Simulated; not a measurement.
# Formation energy of Ge_Sr in SrBr₂

Ge on a Sr site (Ge_Sr) in SrBr₂ (Pnma), in a supercell of 72 atoms. The energies are r²SCAN results of an electronic-structure code, at geometries from PBEsol. Formation energies are given with chemical potentials of the pure elements. For Sr that is the Sr-rich limit. Other conditions shift all charge states alike, by an amount that depends on the compounds of Ge too. The solid line is the lowest formation energy, dotted lines continue each charge state, and the slope is the charge.

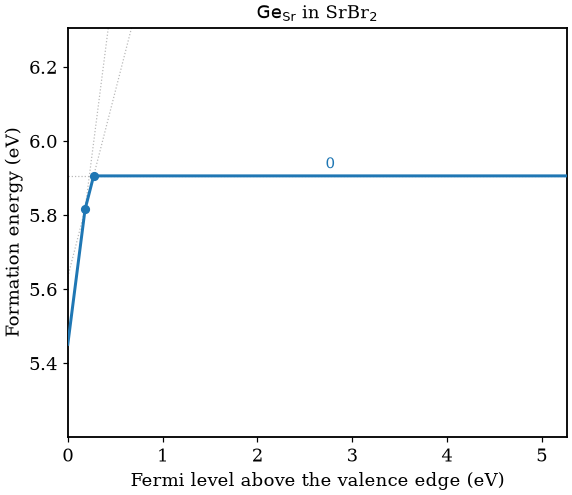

**Which charge state is the lowest with the Fermi level 3.2 eV above the valence edge, and what does the defect cost there?** 0, at 5.91 eV.

**Where is the level ε(+1/0)?** 0.27 eV above the valence edge, which is 5.00 eV below the conduction edge.

**Does it act as a donor or an acceptor when the Fermi level is in the middle of the gap?** Neither: it is neutral there.

Levels within about 0.2 eV of a band edge can't be told from shallow ones in a cell of 72 atoms. Charge states from +2 to 0 were run. Charged states carry corrections for the periodic images and the potential's zero, of up to 0.70 eV. The gap is 5.27 eV in r²SCAN, as a rule still less than the measured one. The chemical potential of Ge is that of the pure element; where a compound with the host's elements holds it more firmly, the true limit is lower, which raises all these energies alike and leaves the levels alone. The host's structure is taken as given; whether SrBr₂ has it at room conditions isn't tested.

Values given without a source come from calculations.

Wall times in the study that this comes from, which may hold more runs than are used here, all on 4 threads of Arm Neoverse V2, shared host:

| run | level | formula | atoms | charge | k-mesh | cutoff | wall time |
| --- | --- | --- | --- | --- | --- | --- | --- |
| SCF | r2SCAN | Sr23GeBr48 | 72 | 0 | 1×1×1 | 500 eV | 2.2 min |
| SCF and fields at the nuclei | r2SCAN, spin-polarised | Sr23GeBr48 | 72 | +1 | 1×1×1 | 500 eV | 6.3 min |
| SCF | r2SCAN | Sr23GeBr48 | 72 | +2 | 1×1×1 | 500 eV | 2.4 min |
| SCF and fields at the nuclei | r2SCAN, spin-polarised | Sr23GeBr48 | 72 | +2 | 1×1×1 | 500 eV | 6.8 min |
| SCF and bands | r2SCAN | SrBr2 | 12 | 0 | 1×3×2 | 500 eV | 2.7 min |
| place-levels (post-processing) | r2SCAN | Sr23GeBr48 | 72 | 0 | – | – | 0.22 s |

Each time is that of one step. Some steps read the files of earlier runs, which need not all be listed here.
